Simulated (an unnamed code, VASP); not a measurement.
# FeI2 in two plane-wave programs

Wanted: the spread between two codes on one cell, functional and k mesh. The cell is a member of a volume series, scaled by 0.96 from a relaxed one, so a pressure remains.

Calculated with the unnamed code; plane waves, with VASP 6.6.1 beside it; single point at r2SCAN.

### 1. The structure

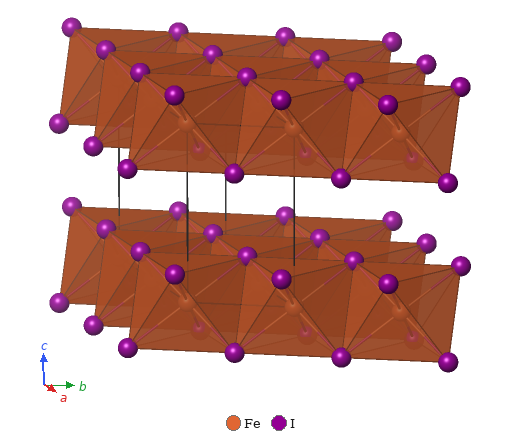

The cell as given, slightly off an axis (iron orange, iodine purple). 1×2×1 cells are drawn. Some periodic images of atoms are drawn too.

Coordinates:

```cif
data_structure
_symmetry_space_group_name_H-M 'C2/m'
_symmetry_Int_Tables_number 12
_cell_length_a 6.8396
_cell_length_b 4.0699
_cell_length_c 6.8436
_cell_angle_alpha 90.000
_cell_angle_beta 90.411
_cell_angle_gamma 90.000
_cell_volume 190.50
loop_
_atom_site_label
_atom_site_type_symbol
_atom_site_symmetry_multiplicity
_atom_site_Wyckoff_symbol
_atom_site_fract_x
_atom_site_fract_y
_atom_site_fract_z
_atom_site_occupancy
Fe1 Fe 2 a 0.00000 0.00000 0.00000 1
I1 I 4 i 0.33286 0.00000 0.23033 1
```

### 2. VASP: single point, r2SCAN

A single point gives forces, pressure and levels at one fixed geometry, so differences don't come from the geometry; what else differs is listed under the comparison.

Lines of VASP's logs that name or quote its potential files are left out.

INCAR

```
SYSTEM = FeI2
PREC = Accurate
ENCUT = 400
EDIFF = 1E-06
NELM = 100
ISMEAR = 0
SIGMA = 0.05
LREAL = .FALSE.
ALGO = Normal
METAGGA = R2SCAN
LASPH = .TRUE.
NBANDS = 31
ISPIN = 2
MAGMOM = 3.488 -3.488 0.012 -0.012 0.012 -0.012
LMAXMIX = 4
LORBIT = 11
LWAVE = .FALSE.
LCHARG = .FALSE.
KPAR = 8
ISIF = 2
```

POSCAR

```
FeI2
1.0
    7.9581888011      0.1048807335     -0.0240087827
    2.0349618901      3.5246573851      0.0000000000
   -0.0216861805      0.0125205222      6.8435481817
Fe I
2 4
Direct
    0.0000000000      0.0000000000      0.0000000000
    0.5000000000      0.0000000000      0.0000000000
    0.8328615806      0.6671384194      0.2303342705
    0.3328615806      0.6671384194      0.2303342705
    0.1671384194      0.3328615806      0.7696657295
    0.6671384194      0.3328615806      0.7696657295
```

KPOINTS

```
Automatic mesh
0
Gamma
6 6 3
0 0 0
```

The projector-augmented-wave data sets are Fe and I (PBE family, release 64).

Started as:

```sh
$ mpirun -np 8 vasp_std
```

Numbers of over 12 decimals in the logs are rounded to 6 here.

The log of the run:

```text
[banner, memory and clock lines left out]
running    8 mpi-ranks, on    1 nodes
 distrk:  each k-point on    1 cores,    8 groups
 distr:  one band on    1 cores,    1 groups

 POSCAR found type information on POSCAR FeI
 POSCAR found :  2 types and       6 ions
|                                                                             |
|           W    W    AA    RRRRR   N    N  II  N    N   GGGG   !!!           |
|           W    W   A  A   R    R  NN   N  II  NN   N  G    G  !!!           |
|           W    W  A    A  R    R  N N  N  II  N N  N  G       !!!           |
|           W WW W  AAAAAA  RRRRR   N  N N  II  N  N N  G  GGG   !            |
|           WW  WW  A    A  R   R   N   NN  II  N   NN  G    G                |
|           W    W  A    A  R    R  N    N  II  N    N   GGGG   !!!           |
|                                                                             |
|     For optimal performance we recommend to set                             |
|       NCORE = 2 up to number-of-cores-per-socket                            |
|     NCORE specifies how many cores store one orbital (NPAR=cpu/NCORE).      |
|     This setting can greatly improve the performance of VASP for DFT.       |
|     The default, NCORE=1 might be grossly inefficient on modern             |
|     multi-core architectures or massively parallel machines. Do your        |
|     Unfortunately you need to use the default for GW and RPA                |
|     calculations (for HF NCORE is supported but not extensively tested      |
|     yet).                                                                   |
|                                                                             |

|                                                                             |
|               ----> ADVICE to this user running VASP <----                  |
|                                                                             |
|     You enforced a specific xc type in the INCAR file but a different       |
|     [... a line on the potential file left out ...]
|     I HOPE YOU KNOW WHAT YOU ARE DOING!                                     |
|                                                                             |

 LDA part: xc-table for (None), standard interpolation
 POSCAR, INCAR and KPOINTS ok, starting setup
 FFT: planning ... GRIDC
 FFT: planning ... GRID_SOFT
 FFT: planning ... GRID
 WAVECAR not read
 entering main loop
       N       E                     dE             d eps       ncg     rms          rms(c)
DAV:   1     0.191714483294E+03    0.19171E+03   -0.14730E+04  4960   0.103E+03
DAV:   2    -0.990701643699E+02   -0.29078E+03   -0.27738E+03  5002   0.260E+02
DAV:   3    -0.135248348820E+03   -0.36178E+02   -0.34790E+02  6689   0.989E+01
DAV:   4    -0.136840105910E+03   -0.15918E+01   -0.15851E+01  6631   0.244E+01
DAV:   5    -0.136887813455E+03   -0.47708E-01   -0.47661E-01  6763   0.425E+00    0.181E+01
DAV:   6    -0.133179035831E+03    0.37088E+01   -0.64715E+01  6760   0.103E+02    0.424E+01
DAV:   7    -0.127751325838E+03    0.54277E+01   -0.84946E+01  5570   0.879E+01    0.126E+01
DAV:   8    -0.128576198876E+03   -0.82487E+00   -0.39757E+00  6379   0.140E+01    0.769E+00
DAV:   9    -0.128666696773E+03   -0.90498E-01   -0.11212E+00  7527   0.168E+01    0.453E+00
DAV:  10    -0.128836072916E+03   -0.16938E+00   -0.58496E-01  7821   0.995E+00    0.199E+00
DAV:  11    -0.128863529131E+03   -0.27456E-01   -0.10668E-01  7269   0.328E+00    0.129E+00
DAV:  12    -0.128860477283E+03    0.30518E-02   -0.14792E-02  7171   0.219E+00    0.844E-01
DAV:  13    -0.128858050077E+03    0.24272E-02   -0.39025E-02  7241   0.345E+00    0.435E-01
DAV:  14    -0.128860118942E+03   -0.20689E-02   -0.11173E-02  7062   0.823E-01    0.250E-01
[...]
DAV:  18    -0.128861905397E+03   -0.20014E-03   -0.10243E-02  7733   0.737E-01    0.809E-02
DAV:  19    -0.128862073480E+03   -0.16808E-03   -0.43944E-03  7895   0.524E-01    0.446E-02
DAV:  20    -0.128862250462E+03   -0.17698E-03   -0.38953E-04  6306   0.163E-01    0.351E-02
DAV:  21    -0.128862255140E+03   -0.46783E-05   -0.12139E-05  6669   0.403E-02    0.253E-02
DAV:  22    -0.128862252428E+03    0.27121E-05   -0.15327E-04  7581   0.913E-02    0.142E-02
DAV:  23    -0.128862256337E+03   -0.39091E-05   -0.28759E-05  7688   0.425E-02    0.458E-03
DAV:  24    -0.128862259423E+03   -0.30859E-05   -0.40945E-06  4213   0.208E-02    0.292E-03
DAV:  25    -0.128862259637E+03   -0.21368E-06   -0.84325E-07  3496   0.808E-03
   1 F= -.12886226E+03 E0= -.12886226E+03  d E =-.730277E-15  mag=    -0.0000
```

Parts of OUTCAR (step 2):

```text
ion  position               nearest neighbor table
   1  0.000  0.000  0.000-   4 2.76   6 2.76   5 2.82   3 2.82   3 2.82   5 2.82
   2  0.500  0.000  0.000-   3 2.76   5 2.76   4 2.82   6 2.82   4 2.82   6 2.82
   3  0.833  0.667  0.230-   2 2.76   1 2.82   1 2.82
   4  0.333  0.667  0.230-   1 2.76   2 2.82   2 2.82
   5  0.167  0.333  0.770-   2 2.76   1 2.82   1 2.82
   6  0.667  0.333  0.770-   1 2.76   2 2.82   2 2.82

  LATTYP: Found a simple monoclinic cell.
 ALAT       =     6.8395954418
 B/A-ratio  =     0.5950532915
 C/A-ratio  =     1.0005846184
 COS(beta)  =    -0.0071692663

 Subroutine GETGRP returns: Found  4 space group operations
 (whereof  4 operations were pure point group operations)

The static configuration has the point symmetry C_2h.

 Found     40 irreducible k-points:

   k-points           NKPTS =     40   k-points in BZ     NKDIM =     40   number of bands    NBANDS=     31

   dimension x,y,z NGX =    54 NGY =   28 NGZ =   48
   dimension x,y,z NGXF=   108 NGYF=   56 NGZF=   96

   ENCUT  =  400.0 eV  29.40 Ry    5.42 a.u.  12.98  6.64 11.16*2*pi/ulx,y,z

   NELECT =      44.0000    total number of electrons

 k-points in reciprocal lattice and weights: Automatic mesh
   0.00000000  0.00000000  0.00000000       0.009
   0.16666667  0.00000000 -0.00000000       0.019
   0.33333333  0.00000000 -0.00000000       0.019
   0.50000000  0.00000000 -0.00000000       0.009
  -0.00000000  0.16666667  0.00000000       0.037
   0.16666667  0.16666667 -0.00000000       0.019
   0.50000000  0.16666667 -0.00000000       0.037
  -0.33333333  0.16666667  0.00000000       0.019
   0.00000000  0.33333333  0.00000000       0.037
[...]
-0.33333333  0.50000000  0.33333333       0.019
  -0.16666667  0.50000000  0.33333333       0.019

 average (electrostatic) potential at core
       1 -51.0532       2 -51.0532       3 -97.0138       4 -97.0138       5 -97.0138
       6 -97.0138

 E-fermi :   3.9926

 spin component 1
 k-point     1 :       0.0000    0.0000    0.0000
  band No.  band energies     occupation
    ...
     18       2.6314      1.00000
     19       2.7100      1.00000
     20       2.9898      1.00000
     21       3.0639      1.00000
     22       3.4093      1.00000
     23       4.8654      0.00000
     24       5.0101      0.00000
     25       5.3430      0.00000
     26       6.5402      0.00000
     27       7.0685      0.00000
    ...

 k-point     2 :       0.1667    0.0000   -0.0000
  band No.  band energies     occupation
    ...
     18       2.4480      1.00000
     19       2.6070      1.00000
     20       2.9889      1.00000
     21       3.0974      1.00000
     22       3.4120      1.00000
     23       4.9115      0.00000
     24       4.9996      0.00000
     25       5.2753      0.00000
     26       6.5277      0.00000
     27       7.1792      0.00000
    ...

 k-point     3 :       0.3333    0.0000   -0.0000
  band No.  band energies     occupation
    ...
     18       2.1409      1.00000
     19       2.4115      1.00000
     20       2.8988      1.00000
     21       3.2103      1.00000
     22       3.4173      1.00000
     23       4.9535      0.00000
     24       4.9789      0.00000
     25       5.2208      0.00000
     26       6.5075      0.00000
     27       7.5055      0.00000
    ...

 k-point     4 :       0.5000    0.0000   -0.0000
  band No.  band energies     occupation
    ...
     18       1.9138      1.00000
     19       2.1356      1.00000
     20       2.9221      1.00000
     21       3.2484      1.00000
     22       3.4188      1.00000
     23       4.9507      0.00000
     24       4.9686      0.00000
     25       5.2243      0.00000
     26       6.4994      0.00000
     27       7.8965      0.00000
    ...

 k-point     5 :      -0.0000    0.1667    0.0000
  band No.  band energies     occupation
    ...
     18       2.2660      1.00000
     19       2.2899      1.00000
     20       2.6643      1.00000
     21       3.0831      1.00000
     22       3.6381      1.00000
     23       4.8352      0.00000
     24       4.9638      0.00000
     25       5.2704      0.00000
     26       6.3540      0.00000
     27       7.5332      0.00000
    ...

 k-point     6 :       0.1667    0.1667   -0.0000
  band No.  band energies     occupation
    ...
     18       2.0397      1.00000
     19       2.4883      1.00000
     20       2.8629      1.00000
     21       2.8951      1.00000
     22       3.6166      1.00000
     23       4.8320      0.00000
     24       4.9685      0.00000
     25       5.2599      0.00000
     26       6.3493      0.00000
     27       7.4149      0.00000
    ...

  Total        2.0148639      1.9322595      1.7286732     -0.0715375     -0.1022824      0.1784329
  in kB       16.9459741     16.2512315     14.5389727     -0.6016648     -0.8602444      1.5007068
  external PRESSURE =      15.9120594 kB  Pullay stress =       0.0000000 kB

  energy-cutoff  :      400.00
  volume of cell :      190.50
      direct lattice vectors                 reciprocal lattice vectors
     7.958188801  0.104880734 -0.024008783     0.126621797 -0.073105128  0.000534994
     2.034961890  3.524657385  0.000000000    -0.003769373  0.285891768 -0.000534994
    -0.021686180  0.012520522  6.843548182     0.000444219 -0.000256470  0.146124907

 POSITION                                       TOTAL-FORCE (eV/Angst)
 -----------------------------------------------------------------------------------
      0.00000      0.00000      0.00000        -0.000000     -0.000000     -0.000000
      3.97909      0.05244     -0.01200        -0.000000      0.000000     -0.000000
      7.98068      2.44167      1.55631         0.029349     -0.016945      0.225328
      4.00158      2.38923      1.56831         0.029349     -0.016945      0.225328
      1.99079      1.20039      5.26323        -0.029349      0.016945     -0.225328
      5.96988      1.25283      5.25123        -0.029349      0.016945     -0.225328
 -----------------------------------------------------------------------------------
    total drift:                               -0.000000     -0.000000      0.000000

  FREE ENERGIE OF THE ION-ELECTRON SYSTEM (eV)
  ---------------------------------------------------
  free  energy   TOTEN  =      -128.8622596368 eV

  energy  without entropy=     -128.8622596368  energy(sigma->0) =     -128.86225964

 total charge
# of ion       s       p       d       tot
------------------------------------------
    1        0.288   0.295   6.048   6.631
    2        0.288   0.295   6.048   6.631
    3        1.510   2.839   0.025   4.374
    4        1.510   2.839   0.025   4.374
    5        1.510   2.839   0.025   4.374
    6        1.510   2.839   0.025   4.374
--------------------------------------------------
tot          6.615  11.946  12.197  30.758

 magnetization (x)
# of ion       s       p       d       tot
------------------------------------------
    1        0.027   0.016   3.419   3.461
    2       -0.027  -0.016  -3.419  -3.461
    3        0.002   0.011  -0.001   0.013
    4       -0.002  -0.011   0.001  -0.013
    5        0.002   0.011  -0.001   0.013
    6       -0.002  -0.011   0.001  -0.013
--------------------------------------------------
tot          0.000   0.000   0.000   0.000

[... 1 further part left out ...]
```

The run ends at a pressure of 1.59 GPa, with forces up to 0.23 eV/Å.

[end of part 1 of 3]

[Lines on the potential files, build, host, timing and source positions are cut from VASP's logs without a mark.]

[Logs are printed without paths, hosts, clocks, repeated set-up lines and the standing remarks that a program may print on its own settings, such as how far it seeks lower states.]

[Hosts, paths, dates, database ids (printed as entryN), source tags and the programs' standing remarks are cut or masked in the printed files.]
